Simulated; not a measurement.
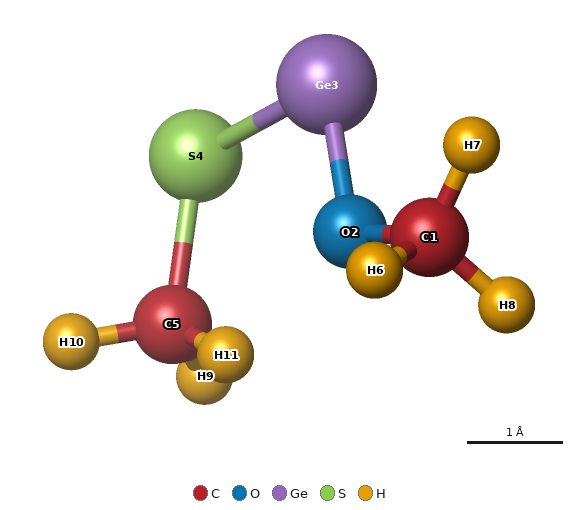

Figure 1. The structure as given in the input (ball-and-stick view, seen at a tilt; atoms are numbered from 1 in the order of the input). Sticks mark near contacts. Bond lengths as drawn: C–H 1.09 to 1.10 Å, C–O 1.41 Å, C–S 1.81 Å, Ge–O 1.79 Å and Ge–S 2.23 Å.

**C$_{2}$H$_{6}$GeOS: molecular dynamics (part 1 of 2)**

The run: molecular dynamics of C$_{2}$H$_{6}$GeOS, SMILES C[O][Ge][S]C. Method and program: RKS r2SCAN-rvv10/6-31G*.

The geometry comes from this level: PBE0-D4/def2-TZVP. Figures and captions count atoms from 1; the log counts them from 0 in places.

Input:
```yaml
crystal:
  periodic: [false, false, false]
  atoms:
    - {symbol: C, position_ang: [-1.877933, 0.941225, -0.549038]}
    - {symbol: O, position_ang: [-0.623904, 0.494318, -0.089791]}
    - {symbol: Ge, position_ang: [0.381545, 1.528727, 0.978397]}
    - {symbol: S, position_ang: [2.105144, 0.139630, 1.218355]}
    - {symbol: C, position_ang: [1.735600, -1.356756, 0.264885]}
    - {symbol: H, position_ang: [-1.880988, 0.967659, -1.642832]}
    - {symbol: H, position_ang: [-2.131948, 1.944479, -0.182050]}
    - {symbol: H, position_ang: [-2.658498, 0.249635, -0.218127]}
    - {symbol: H, position_ang: [1.727342, -2.207877, 0.944985]}
    - {symbol: H, position_ang: [2.520181, -1.495828, -0.478150]}
    - {symbol: H, position_ang: [0.768960, -1.262211, -0.225934]}
basis:
  gaussian: {orbitals: "6-31G*"}
hamiltonian: {xc: {name: r2SCAN}, dispersion: rvv10}
md: {timestep: 1 fs, n_steps: 30, ensemble: nve, temperature: 1000, initial_velocities: maxwell_boltzmann, seed: 899}
```

Hardware: 4 threads of INTEL XEON PLATINUM @ 2.10GHz, 23 GiB of memory available, shared host.

Run as:
```bash
dft run in.yaml --threads 4 --pin off --events-out ev --progress --plain --max-ram 10444MiB
```

Output:
```
Functional definition: r2SCAN+rVV10
  name "r2SCAN+rVV10"
  cite "Furness, Kaplan, Ning, Perdew & Sun, J. Phys. Chem. Lett. 11, 8208 (2020) doi:10.1021/acs.jpclett.0c02405"
  cite "Furness, Kaplan, Ning, Perdew & Sun, J. Phys. Chem. Lett. 11, 9248 (2020) doi:10.1021/acs.jpclett.0c03077"
  cite "Vydrov & Van Voorhis, J. Chem. Phys. 133, 244103 (2010) doi:10.1063/1.3521275"
  cite "Sabatini, Gorni & de Gironcoli, Phys. Rev. B 87, 041108(R) (2013) doi:10.1103/PhysRevB.87.041108"
  cite "Ning et al., Phys. Rev. B 106, 075422 (2022) doi:10.1103/PhysRevB.106.075422"
  parent "r2scan"
  parameter k0 = 0.174
  parameter k1 = 0.065
  parameter a1 = 4.9479
  exchange = r2scan_x(k0 = k0, k1 = k1, a1 = a1)
  correlation = r2scan_c + rvv10(11.95, 0.0093)
1306 factors; their error is unknown
mean field evaluation 1: about -71550.8115 eV, gradient 6.1e1 eV
mean field evaluation 2: about -71492.8032 eV, gradient 1.6e2 eV
mean field evaluation 4: about -71558.3191 eV, gradient 1.1e1 eV
mean field evaluation 8: about -71558.6992 eV, gradient 1.4e-1 eV
mean field evaluation 16: about -71558.6323 eV, gradient 1.7e-3 eV
mean field -71558.63227627 eV, -2629.7312319699 hartree, gradient 8.8e-6 eV, S^2 0.000000; 0 other end points of the search recorded, 0 dependent functions left out
the calculation of the forces begins
reference -71558.63228586 eV, -2629.7312323222 hartree; 37, 37 occupied and 74, 74 virtual orbitals, 1306 factors
md step     0: t =     0.00 fs  T =  1000.0 K  F+E_penalty+E_count = -71558.63227627 eV  E_kin = 1.163340 eV  conserved = -71557.46893628 eV  (31 SCF iters)
these checks for a lower state are left out or cut short: starts, cluster_reference, orbital_swaps, neighbouring_geometries, increment
1306 factors; their error is unknown
mean field -71558.49388302 eV, -2629.7261461117 hartree, gradient 1.3e-5 eV, S^2 0.000000; 0 other end points of the search recorded, 0 dependent functions left out
the calculation of the forces begins
reference -71558.49389266 eV, -2629.7261464659 hartree; 37, 37 occupied and 74, 74 virtual orbitals, 1306 factors
md step     1: t =     1.00 fs  T =   890.4 K  F+E_penalty+E_count = -71558.49388302 eV  E_kin = 1.035796 eV  conserved = -71557.45808713 eV  (32 SCF iters)
[... from here on the SCF iterations and repeated set-up lines of each step are left out, up to the last step ...]
md step     2: t =     2.00 fs  T =   683.7 K  F+E_penalty+E_count = -71558.23397137 eV  E_kin = 0.795363 eV  conserved = -71557.43860830 eV  (32 SCF iters)
md step     3: t =     3.00 fs  T =   594.9 K  F+E_penalty+E_count = -71558.13011661 eV  E_kin = 0.692047 eV  conserved = -71557.43806932 eV  (33 SCF iters)
md step     4: t =     4.00 fs  T =   646.9 K  F+E_penalty+E_count = -71558.20200892 eV  E_kin = 0.752559 eV  conserved = -71557.44945023 eV  (32 SCF iters)
md step     5: t =     5.00 fs  T =   710.9 K  F+E_penalty+E_count = -71558.28242027 eV  E_kin = 0.826961 eV  conserved = -71557.45545956 eV  (32 SCF iters)
md step     6: t =     6.00 fs  T =   692.6 K  F+E_penalty+E_count = -71558.26276976 eV  E_kin = 0.805732 eV  conserved = -71557.45703786 eV  (31 SCF iters)
md step     7: t =     7.00 fs  T =   579.8 K  F+E_penalty+E_count = -71558.12486221 eV  E_kin = 0.674483 eV  conserved = -71557.45037879 eV  (32 SCF iters)
md step     8: t =     8.00 fs  T =   474.0 K  F+E_penalty+E_count = -71557.98747652 eV  E_kin = 0.551464 eV  conserved = -71557.43601293 eV  (32 SCF iters)
md step     9: t =     9.00 fs  T =   530.8 K  F+E_penalty+E_count = -71558.05530505 eV  E_kin = 0.617531 eV  conserved = -71557.43777397 eV  (32 SCF iters)
md step    10: t =    10.00 fs  T =   720.6 K  F+E_penalty+E_count = -71558.29617967 eV  E_kin = 0.838266 eV  conserved = -71557.45791388 eV  (32 SCF iters)
md step    11: t =    11.00 fs  T =   823.0 K  F+E_penalty+E_count = -71558.42377484 eV  E_kin = 0.957477 eV  conserved = -71557.46629787 eV  (33 SCF iters)
md step    12: t =    12.00 fs  T =   735.2 K  F+E_penalty+E_count = -71558.30878429 eV  E_kin = 0.855341 eV  conserved = -71557.45344284 eV  (33 SCF iters)
md step    13: t =    13.00 fs  T =   595.1 K  F+E_penalty+E_count = -71558.13068109 eV  E_kin = 0.692352 eV  conserved = -71557.43832918 eV  (32 SCF iters)
md step    14: t =    14.00 fs  T =   567.1 K  F+E_penalty+E_count = -71558.10168966 eV  E_kin = 0.659700 eV  conserved = -71557.44198960 eV  (33 SCF iters)
md step    15: t =    15.00 fs  T =   630.2 K  F+E_penalty+E_count = -71558.18422853 eV  E_kin = 0.733106 eV  conserved = -71557.45112227 eV  (32 SCF iters)
md step    16: t =    16.00 fs  T =   674.7 K  F+E_penalty+E_count = -71558.24023850 eV  E_kin = 0.784941 eV  conserved = -71557.45529797 eV  (32 SCF iters)
md step    17: t =    17.00 fs  T =   636.4 K  F+E_penalty+E_count = -71558.19598922 eV  E_kin = 0.740407 eV  conserved = -71557.45558268 eV  (33 SCF iters)
md step    18: t =    18.00 fs  T =   527.5 K  F+E_penalty+E_count = -71558.06020180 eV  E_kin = 0.613657 eV  conserved = -71557.44654443 eV  (33 SCF iters)
md step    19: t =    19.00 fs  T =   467.0 K  F+E_penalty+E_count = -71557.97884668 eV  E_kin = 0.543250 eV  conserved = -71557.43559650 eV  (33 SCF iters)
md step    20: t =    20.00 fs  T =   562.2 K  F+E_penalty+E_count = -71558.09895497 eV  E_kin = 0.654060 eV  conserved = -71557.44489472 eV  (34 SCF iters)
md step    21: t =    21.00 fs  T =   709.6 K  F+E_penalty+E_count = -71558.28790416 eV  E_kin = 0.825523 eV  conserved = -71557.46238090 eV  (32 SCF iters)
md step    22: t =    22.00 fs  T =   715.3 K  F+E_penalty+E_count = -71558.29588342 eV  E_kin = 0.832182 eV  conserved = -71557.46370118 eV  (33 SCF iters)
md step    23: t =    23.00 fs  T =   565.7 K  F+E_penalty+E_count = -71558.10577443 eV  E_kin = 0.658047 eV  conserved = -71557.44772755 eV  (33 SCF iters)
md step    24: t =    24.00 fs  T =   443.0 K  F+E_penalty+E_count = -71557.95208783 eV  E_kin = 0.515338 eV  conserved = -71557.43675030 eV  (33 SCF iters)
md step    25: t =    25.00 fs  T =   466.8 K  F+E_penalty+E_count = -71557.98953258 eV  E_kin = 0.543101 eV  conserved = -71557.44643182 eV  (33 SCF iters)
md step    26: t =    26.00 fs  T =   545.9 K  F+E_penalty+E_count = -71558.09007305 eV  E_kin = 0.635040 eV  conserved = -71557.45503342 eV  (33 SCF iters)
md step    27: t =    27.00 fs  T =   561.4 K  F+E_penalty+E_count = -71558.10942047 eV  E_kin = 0.653086 eV  conserved = -71557.45633401 eV  (34 SCF iters)
md step    28: t =    28.00 fs  T =   484.5 K  F+E_penalty+E_count = -71558.01637742 eV  E_kin = 0.563656 eV  conserved = -71557.45272176 eV  (33 SCF iters)
md step    29: t =    29.00 fs  T =   373.5 K  F+E_penalty+E_count = -71557.87680387 eV  E_kin = 0.434502 eV  conserved = -71557.44230146 eV  (32 SCF iters)
these checks for a lower state are left out or cut short: starts, cluster_reference, orbital_swaps, neighbouring_geometries, increment
1306 factors; their error is unknown
mean field -71557.84723774 eV, -2629.7023823359 hartree, gradient 1.1e-5 eV, S^2 0.000000; 0 other end points of the search recorded, 0 dependent functions left out
the calculation of the forces begins
reference -71557.84724761 eV, -2629.7023826987 hartree; 37, 37 occupied and 74, 74 virtual orbitals, 1306 factors
1306 factors; their error is unknown
mean field evaluation 256: about -71553.5367 eV, gradient 4.2e1 eV
mean field -71557.84723774 eV, -2629.7023823359 hartree, gradient 1.3e-5 eV, S^2 0.000000; 1 other end points of the search recorded, 0 dependent functions left out
the calculation of the forces begins
reference -71557.84724761 eV, -2629.7023826987 hartree; 37, 37 occupied and 74, 74 virtual orbitals, 1306 factors
md step    30: t =    30.00 fs  T =   352.1 K  F+E_penalty+E_count = -71557.84723774 eV  E_kin = 0.409636 eV  conserved = -71557.43760154 eV  (33 SCF iters)
```

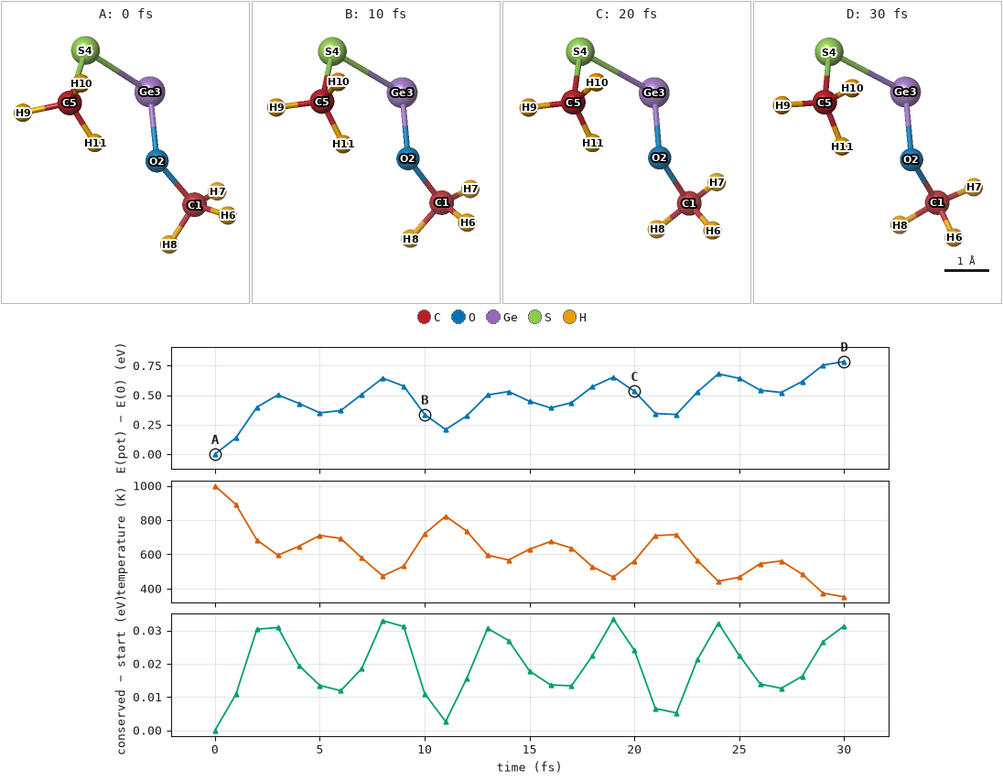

Figure 2. Frames of the molecular dynamics (ball-and-stick, seen at a tilt) above the curves, on which the letters mark them. The trajectory kept here has 31 frames over 30 fs. The temperature starts at 1000 K, ranges from 352 to 1000 K and averages 545 K over the second half. The potential energy ends 0.785 eV above its first value. The conserved quantity stays within 0.033 eV. After an unweighted best fit of the last frame on the first, the root-mean-square displacement is 0.36 Å.

```
Total energy: -71557.84724761 eV, -2629.7023826987 hartree
Atom 0 at    -1.871625     0.919250    -0.299872 Å, force    -0.515266    -2.166360     3.059540 eV/Å
Atom 1 at    -0.517246     0.465564    -0.272802 Å, force     0.027217     1.051976     0.585901 eV/Å
Atom 2 at     0.355628     1.588804     0.926118 Å, force     0.933879    -1.589039    -0.196717 eV/Å
Atom 3 at     2.067883     0.036331     1.395630 Å, force    -0.641201    -0.471756    -1.458874 eV/Å
Atom 4 at     1.834581    -1.372234     0.078244 Å, force    -1.807217     2.503199    -0.265352 eV/Å
Atom 5 at    -2.370373     0.556220    -1.130593 Å, force    -0.816135    -1.205101    -2.187182 eV/Å
Atom 6 at    -1.974717     1.969378    -0.380367 Å, force    -0.114139     1.562180     0.520096 eV/Å
Atom 7 at    -2.475177     0.432287     0.620664 Å, force     1.134692     1.459598    -1.663886 eV/Å
Atom 8 at     2.109423    -2.290742     0.469032 Å, force     0.650818    -1.847624     1.305287 eV/Å
Atom 9 at     2.382119    -1.212112    -0.831833 Å, force     0.822526     0.609706    -0.298392 eV/Å
Atom 10 at     0.778798    -1.399779    -0.260731 Å, force     0.324824     0.093220     0.599578 eV/Å
Dipole moment:    -0.421233     0.081253    -0.240931 e Å
```

Trajectory as extended XYZ (Å, eV, eV/Å), 31 frames, from step=0 to step=30:
```
11
Properties=species:S:1:pos:R:3:forces:R:3 step=0 time_fs=0.0 energy=-71558.63228 temperature=1000.0
C    -1.8779    0.9412   -0.5490   -0.2688   0.1803  -0.0559
O    -0.6239    0.4943   -0.0898    0.2132  -0.4365  -0.1032
Ge    0.3815    1.5287    0.9784   -0.0049   0.4066   0.2019
S     2.1051    0.1396    1.2184    0.2552   0.1911   0.2354
C     1.7356   -1.3568    0.2649   -0.0545  -0.1532  -0.1072
H    -1.8810    0.9677   -1.6428    0.0271  -0.0139  -0.1430
H    -2.1319    1.9445   -0.1820   -0.0329   0.1220   0.0435
H    -2.6585    0.2496   -0.2181   -0.0790  -0.1118   0.0514
H     1.7273   -2.2079    0.9450   -0.0071  -0.1323   0.0754
H     2.5202   -1.4958   -0.4782    0.0963  -0.0391  -0.1113
H     0.7690   -1.2622   -0.2259   -0.1445  -0.0133  -0.0869
11
Properties=species:S:1:pos:R:3:forces:R:3 step=1 time_fs=1.0 energy=-71558.49388 temperature=890.4
C    -1.8753    0.9390   -0.5296    0.7097   2.0171  -2.0334
O    -0.6168    0.4953   -0.0936    0.1953  -0.3675  -0.0846
Ge    0.3785    1.5307    0.9753    0.1675   0.3898   0.2912
S     2.1050    0.1307    1.2223    0.1748   0.4522   0.2924
C     1.7365   -1.3442    0.2645    0.9418  -1.5040   0.3024
H    -1.9013    0.9481   -1.6707    0.1071   0.0042   1.1491
H    -2.1395    1.9846   -0.1999    0.2210  -0.7341  -0.0697
H    -2.6099    0.2686   -0.2126   -1.4756  -1.2308   0.7501
H     1.7533   -2.2378    0.9562   -0.0821   0.8271  -0.6944
H     2.5186   -1.4867   -0.5030   -0.1195   0.0486   0.3048
H     0.7963   -1.2801   -0.2421   -0.8401   0.0976  -0.2078
11
Properties=species:S:1:pos:R:3:forces:R:3 step=2 time_fs=2.0 energy=-71558.23397 temperature=683.7
C    -1.8721    0.9383   -0.5117    1.3640   3.2449  -3.3630
O    -0.6097    0.4960   -0.0974    0.1672  -0.2933  -0.0881
Ge    0.3754    1.5328    0.9722    0.3408   0.3755   0.3835
S     2.1048    0.1220    1.2264    0.0975   0.7136   0.3579
C     1.7382   -1.3329    0.2644    1.5438  -2.4186   0.3405
H    -1.9206    0.9287   -1.6876    0.1900   0.0423   1.8728
H    -2.1449    2.0176   -0.2184    0.3983  -1.3406  -0.0615
H    -2.5755    0.2757   -0.1999   -2.4682  -2.0161   1.2670
H     1.7785   -2.2598    0.9607   -0.1743   1.4046  -1.1275
H     2.5158   -1.4772   -0.5249   -0.2370   0.1210   0.6232
H     0.8156   -1.2970   -0.2603   -1.2222   0.1668  -0.2048
11
Properties=species:S:1:pos:R:3:forces:R:3 step=3 time_fs=3.0 energy=-71558.13012 temperature=594.9
C    -1.8678    0.9403   -0.4966    0.8813   3.0030  -3.7433
O    -0.6024    0.4966   -0.1013    0.1439  -0.2163  -0.1072
Ge    0.3724    1.5349    0.9692    0.5121   0.3582   0.4758
S     2.1048    0.1135    1.2306    0.0271   0.9749   0.4360
C     1.7412   -1.3234    0.2646    1.5243  -2.9117  -0.0061
H    -1.9381    0.9096   -1.6865    0.2606   0.0774   2.1189
H    -2.1465    2.0379   -0.2375    0.4903  -1.6103   0.0509
H    -2.5646    0.2635   -0.1751   -2.2331  -1.6636   1.2230
H     1.8020   -2.2684    0.9544   -0.2542   1.6037  -1.2469
H     2.5107   -1.4664   -0.5408   -0.2276   0.1716   0.7780
H     0.8232   -1.3123   -0.2805   -1.1247   0.2130   0.0208
11
Properties=species:S:1:pos:R:3:forces:R:3 step=4 time_fs=4.0 energy=-71558.20201 temperature=646.9
C    -1.8628    0.9447   -0.4844   -0.4138   1.5342  -3.3144
O    -0.5950    0.4970   -0.1053    0.1203  -0.1430  -0.1364
Ge    0.3695    1.5370    0.9662    0.6772   0.3337   0.5652
S     2.1047    0.1052    1.2349   -0.0355   1.2301   0.5257
C     1.7453   -1.3164    0.2648    0.9938  -3.0217  -0.6179
H    -1.9530    0.8913   -1.6652    0.3058   0.0920   1.9659
H    -2.1434    2.0427   -0.2561    0.4968  -1.5247   0.2361
H    -2.5752    0.2355   -0.1386   -1.0720  -0.4073   0.7078
H     1.8231   -2.2616    0.9362   -0.3039   1.4456  -1.0881
H     2.5035   -1.4541   -0.5493   -0.1004   0.1994   0.7468
H     0.8201   -1.3256   -0.3004   -0.6684   0.2617   0.4093
11
Properties=species:S:1:pos:R:3:forces:R:3 step=5 time_fs=5.0 energy=-71558.28242 temperature=710.9
C    -1.8581    0.9503   -0.4749   -1.5462  -0.2356  -2.4372
O    -0.5876    0.4973   -0.1093    0.0805  -0.0810  -0.1723
Ge    0.3666    1.5392    0.9633    0.8327   0.3005   0.6490
S     2.1046    0.0973    1.2394   -0.0926   1.4656   0.6196
C     1.7503   -1.3117    0.2645    0.2316  -2.7072  -1.3338
H    -1.9651    0.8738   -1.6250    0.3020   0.0640   1.3934
H    -2.1355    2.0329   -0.2724    0.4112  -1.0752   0.4691
H    -2.5960    0.2035   -0.0953    0.0908   0.8480   0.1273
H     1.8413   -2.2410    0.9076   -0.3068   0.8996  -0.6505
H     2.4953   -1.4398   -0.5507    0.1189   0.2064   0.5377
H     0.8105   -1.3364   -0.3165   -0.1221   0.3149   0.7976
11
Properties=species:S:1:pos:R:3:forces:R:3 step=6 time_fs=6.0 energy=-71558.26277 temperature=692.6
C    -1.8547    0.9557   -0.4674   -2.0602  -1.8096  -1.2249
O    -0.5801    0.4976   -0.1135    0.0188  -0.0367  -0.2121
Ge    0.3639    1.5414    0.9605    0.9762   0.2599   0.7247
S     2.1044    0.0899    1.2440   -0.1476   1.6640   0.7082
C     1.7554   -1.3093    0.2631   -0.5323  -1.9084  -2.0536
H    -1.9742    0.8570   -1.5715    0.2181  -0.0314   0.3218
H    -2.1237    2.0129   -0.2843    0.2356  -0.2804   0.7198
H    -2.6159    0.1796   -0.0508    0.8375   1.6534  -0.2956
H     1.8566   -2.2118    0.8727   -0.2436  -0.0653   0.0631
H     2.4883   -1.4235   -0.5469    0.3881   0.1969   0.1944
H     0.7998   -1.3442   -0.3249    0.3095   0.3578   1.0542
11
Properties=species:S:1:pos:R:3:forces:R:3 step=7 time_fs=7.0 energy=-71558.12486 temperature=579.8
C    -1.8529    0.9597   -0.4609   -2.0136  -3.0246   0.2971
O    -0.5726    0.4979   -0.1177   -0.0601  -0.0167  -0.2526
Ge    0.3613    1.5437    0.9578    1.1071   0.2161   0.7911
S     2.1043    0.0830    1.2489   -0.2024   1.8122   0.7836
C     1.7601   -1.3083    0.2600   -1.1339  -0.7737  -2.6698
H    -1.9813    0.8399   -1.5149    0.0373  -0.2018  -1.1907
H    -2.1096    1.9901   -0.2892    0.0134   0.7029   0.9322
H    -2.6278    0.1716   -0.0091    1.1951   2.0137  -0.5389
H     1.8695   -2.1831    0.8385   -0.1132  -1.2815   0.9138
H     2.4850   -1.4054   -0.5412    0.6352   0.1759  -0.1899
H     0.7921   -1.3485   -0.3232    0.5349   0.3776   1.1241
11
Properties=species:S:1:pos:R:3:forces:R:3 step=8 time_fs=8.0 energy=-71557.98748 temperature=474.0
C    -1.8528    0.9612   -0.4541   -1.6753  -3.6464   1.6902
O    -0.5652    0.4982   -0.1222   -0.1492  -0.0276  -0.2889
Ge    0.3588    1.5460    0.9552    1.2256   0.1741   0.8483
S     2.1040    0.0766    1.2540   -0.2572   1.9081   0.8415
C     1.7639   -1.3080    0.2548   -1.3803   0.1147  -2.9022
H    -1.9880    0.8208   -1.4697   -0.1862  -0.3780  -2.5974
H    -2.0955    1.9741   -0.2853   -0.1530   1.4789   1.0170
H    -2.6283    0.1828    0.0274    1.2686   2.0251  -0.6255
H     1.8813   -2.1668    0.8130    0.0228  -2.1649   1.5008
H     2.4877   -1.3856   -0.5374    0.7611   0.1457  -0.4832
H     0.7894   -1.3493   -0.3107    0.5231   0.3703   0.9995
11
Properties=species:S:1:pos:R:3:forces:R:3 step=9 time_fs=9.0 energy=-71558.05531 temperature=530.8
C    -1.8540    0.9599   -0.4460   -1.3216  -3.4250   2.0572
O    -0.5578    0.4984   -0.1268   -0.2459  -0.0724  -0.3158
Ge    0.3565    1.5483    0.9527    1.3319   0.1376   0.8972
S     2.1037    0.0708    1.2593   -0.3102   1.9561   0.8796
C     1.7666   -1.3076    0.2473   -1.0716   0.0945  -2.4531
H    -1.9965    0.7981   -1.4494   -0.3113  -0.3852  -2.9348
H    -2.0828    1.9722   -0.2716   -0.1629   1.5943   0.8919
H    -2.6166    0.2134    0.0579    1.0885   1.7180  -0.5454
H     1.8934   -2.1712    0.8019    0.0588  -2.0559   1.4032
H     2.4978   -1.3644   -0.5382    0.6801   0.1015  -0.5755
H     0.7918   -1.3465   -0.2887    0.2641   0.3366   0.6955
```

Time and hardware: the run behind this (11 atoms in its input) took 72 s of wall time on 4 threads of Intel Xeon Platinum 8581C. The machine was shared, so the time is rough. The program was a development build.
